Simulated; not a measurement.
HBr: geometry relaxation

System: HBr.
Method: RKS PBE0-D4/def2-TZVP.

Figures and captions count atoms from 1; the log counts them from 0 in places.

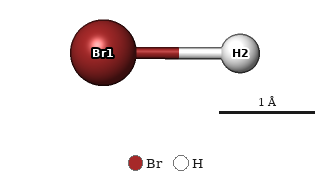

The structure as given in the input (ball-and-stick view, seen on its broad side; atoms are numbered from 1 in the order of the input).

**Summary**

| quantity | value |
| --- | --- |
| outcome | converged |
| total energy | −70054.5783 eV |
| mean-field energy | −70054.5728 eV |
| dispersion energy | −0.0055 eV |
| SCF solution under orbital rotations | stable |
| largest force (length of the vector) at the end | 0.002 eV/Å |
| dipole moment | 0.95 D |
| hardware | 8 threads of Intel Xeon, 31 GiB of memory available, shared host |
| peak memory | 0.46 GiB |

**Input file**
```yaml
crystal:
  periodic: [false, false, false]
  atoms:
    - {symbol: Br, position_ang: [1.725984, -0.472368, 3.573343]}
    - {symbol: H, position_ang: [1.535366, -0.850792, 2.193318]}
basis:
  gaussian: {orbitals: def2-TZVP}
hamiltonian: {xc: pbe0, dispersion: d4}
relax: {f_tol: 0.005, max_steps: 200}
```

Launched with:
```bash
dft run in.yaml --threads 8 --pin off --events-out ev --progress --plain --max-ram 19148MiB
```

**Log**
```
Functional definition: PBE0
  name "PBE0"
  cite "Adamo & Barone, J. Chem. Phys. 110, 6158 (1999) doi:10.1063/1.478522"
  cite "Perdew, Burke & Ernzerhof, Phys. Rev. Lett. 77, 3865 (1996) doi:10.1103/PhysRevLett.77.3865"
  parent pbe
  parameter a = 0.25
  parameter kappa = 0.804
  parameter beta = 0.06672455060314922
  exchange = (1 - a)*pbe_x(kappa = kappa, mu = beta*pi^2/3) + a*exact_x
  correlation = pbe_c(beta = beta)
457 factors; their error is unknown
mean field evaluation 1: about -70054.0207 eV, gradient 6.5e0 eV
mean field evaluation 2: about -70054.0853 eV, gradient 3.7e0 eV
mean field evaluation 4: about -70054.1255 eV, gradient 6.8e-2 eV
mean field evaluation 8: about -70054.5661 eV, gradient 1.8e-3 eV
mean field -70054.56610974 eV, -2574.4578198426 hartree, gradient 1.7e-5 eV, S^2 0.000000; 0 other end points of the search recorded, 0 dependent functions left out
the calculation of the forces begins
reference -70054.56612704 eV, -2574.4578204783 hartree; 18, 18 occupied and 36, 36 virtual orbitals, 457 factors
relax step   1: F+E_penalty+E_count = -70054.57163667 eV  Δ(F+E_penalty+E_count) = +0.000e0 eV  max|allowed force component| = 5.420e-1 eV/Å  Δτ_max = 0.0000 Å  (23 SCF iters, accepted)
these checks for a lower state are left out or cut short: starts, cluster_reference, orbital_swaps, neighbouring_geometries, increment
457 factors; their error is unknown
mean field evaluation 16: about -70054.1320 eV, gradient 1.4e-3 eV
mean field -70054.57261969 eV, -2574.4580590788 hartree, gradient 9.3e-6 eV, S^2 0.000000; 0 other end points of the search recorded, 0 dependent functions left out
the calculation of the forces begins
reference -70054.57263697 eV, -2574.4580597138 hartree; 18, 18 occupied and 36, 36 virtual orbitals, 457 factors
relax step   2: F+E_penalty+E_count = -70054.57814018 eV  Δ(F+E_penalty+E_count) = -6.504e-3 eV  max|allowed force component| = 8.711e-2 eV/Å  Δτ_max = 0.0098 Å  (28 SCF iters, accepted)
these checks for a lower state are left out or cut short: starts, cluster_reference, orbital_swaps, neighbouring_geometries, increment
457 factors; their error is unknown
mean field -70054.57278212 eV, -2574.4580650481 hartree, gradient 9.1e-6 eV, S^2 0.000000; 0 other end points of the search recorded, 0 dependent functions left out
the calculation of the forces begins
reference -70054.57279940 eV, -2574.4580656830 hartree; 18, 18 occupied and 36, 36 virtual orbitals, 457 factors
relax step   3: F+E_penalty+E_count = -70054.57830142 eV  Δ(F+E_penalty+E_count) = -1.612e-4 eV  max|allowed force component| = 1.674e-3 eV/Å  Δτ_max = 0.0018 Å  (29 SCF iters, accepted)
457 factors; their error is unknown
mean field evaluation 32: about -70054.1322 eV, gradient 1.2e-4 eV
```

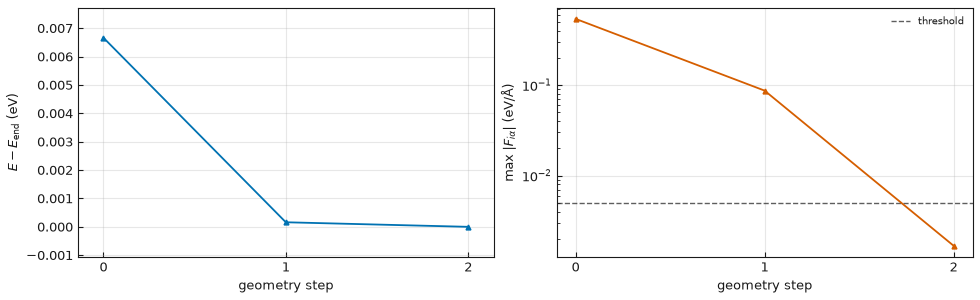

Progress of the relaxation, step by step (the first geometry is step 0 here and step 1 in the log). Over 2 geometry steps the energy falls by 0.007 eV. The largest force component goes from 0.54 to 0.0017 eV/Å. The largest moves after the best rigid fit, 0.012 Å, are those of Br1 and H2. Largest moves by element: Br 0.012 Å, H 0.012 Å. Distances before and after: Br1–H2 1.444 → 1.420 Å. (Atoms are counted from 1 in the order of the input.)

```
mean field -70054.57278212 eV, -2574.4580650481 hartree, gradient 9.1e-6 eV, S^2 0.000000; 1 other end points of the search recorded, 0 dependent functions left out
the calculation of the forces begins
reference -70054.57279940 eV, -2574.4580656830 hartree; 18, 18 occupied and 36, 36 virtual orbitals, 457 factors
Total energy: -70054.57831870 eV, -2574.4582685134 hartree
Atom 0 at     1.724457    -0.475399     3.562288 Å, force     0.000231     0.000459     0.001674 eV/Å
Atom 1 at     1.536893    -0.847761     2.204373 Å, force    -0.000231    -0.000459    -0.001674 eV/Å
Dipole moment:    -0.026188    -0.051990    -0.189596 e Å
```

**Trajectory as extended XYZ (Å, eV, eV/Å), 3 frames, from step=1 to step=3**
```
2
Properties=species:S:1:pos:R:3:forces:R:3 step=1 energy=-70054.57164
Br    1.7260   -0.4724    3.5733   -0.0749  -0.1486  -0.5420
H     1.5354   -0.8508    2.1933    0.0749   0.1486   0.5420
2
Properties=species:S:1:pos:R:3:forces:R:3 step=2 energy=-70054.57814
Br    1.7247   -0.4749    3.5640   -0.0120  -0.0239  -0.0871
H     1.5367   -0.8482    2.2027    0.0120   0.0239   0.0871
2
Properties=species:S:1:pos:R:3:forces:R:3 step=3 energy=-70054.57830
Br    1.7245   -0.4754    3.5623    0.0002   0.0005   0.0017
H     1.5369   -0.8478    2.2044   -0.0002  -0.0005  -0.0017
```

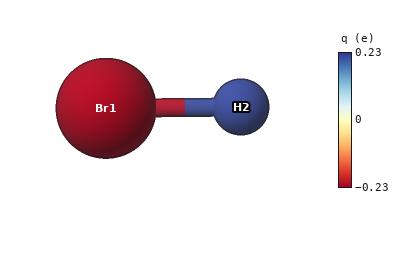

Mulliken charges, as the colour of each atom (ball-and-stick view, seen at a tilt; atoms are numbered from 1 in the order of the input; Mulliken charges depend strongly on the basis). By element: Br −0.22 and H +0.22 e.

The PBE0-D4/def2-TZVP relaxation behind this (2 atoms in its input) took 0.45 s (wall time) on 8 threads of Intel Xeon 6975P-C. The machine was shared, so the time is rough. The program was a development build.
